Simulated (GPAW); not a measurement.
# Energy loss in Li at growing momentum

Lithium (Li), space group Im3̄m (No. 229), a = 3.509 Å. GPAW computed the loss function with PBE in the random-phase approximation, with local fields, on 20 × 20 × 20 k-points and with Lorentzian lines of 0.20 eV full width. Each curve belongs to one momentum that the fast electron hands over, and is widened by a Gaussian of 0.8 eV, much as a spectrometer would do.

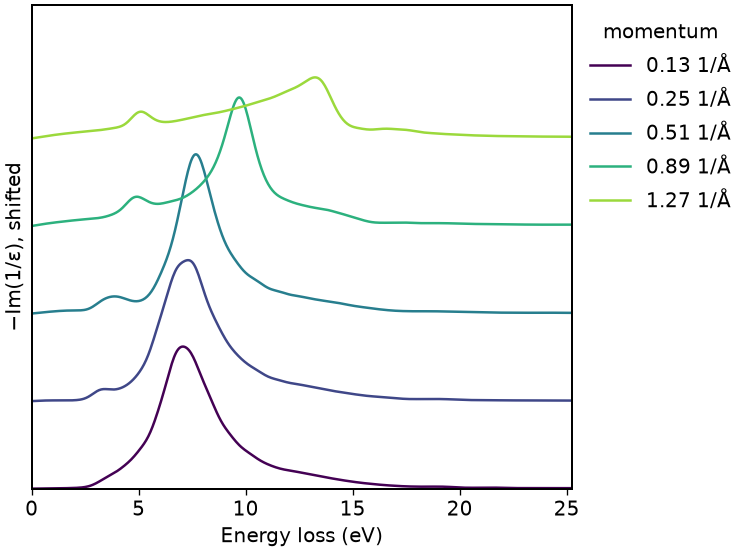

| momentum (1/Å) | highest point (eV) | its height |
| --- | --- | --- |
| 0.13 | 7.1 | 2.77 |
| 0.25 | 7.3 | 2.74 |
| 0.51 | 7.7 | 3.10 |
| 0.89 | 9.7 | 2.50 |
| 1.27 | 13.2 | 1.19 |

The highest point moves up with momentum, from 7.1 to 13.2 eV. Such a step can come from weight that passes from one maximum to another, rather than from one excitation that shifts. The momentum points along a face diagonal of the cube.

Wall times in the study that this comes from, which may hold more runs than are used here (GPAW, PBE, Li, 1 atom, cutoff 450 eV), all on 1 thread of Arm Neoverse V2, shared host:

| run | k-mesh | local-field cutoff | wall time |
| --- | --- | --- | --- |
| SCF | 9×9×9 | – | 1.7 s |
| states at fixed density | 20×20×20 | – | 25 s |
| loss spectrum | 20×20×20 | 50 eV | 31 s |

Each time is that of one step. Some steps read the files of earlier runs, which need not all be listed here.
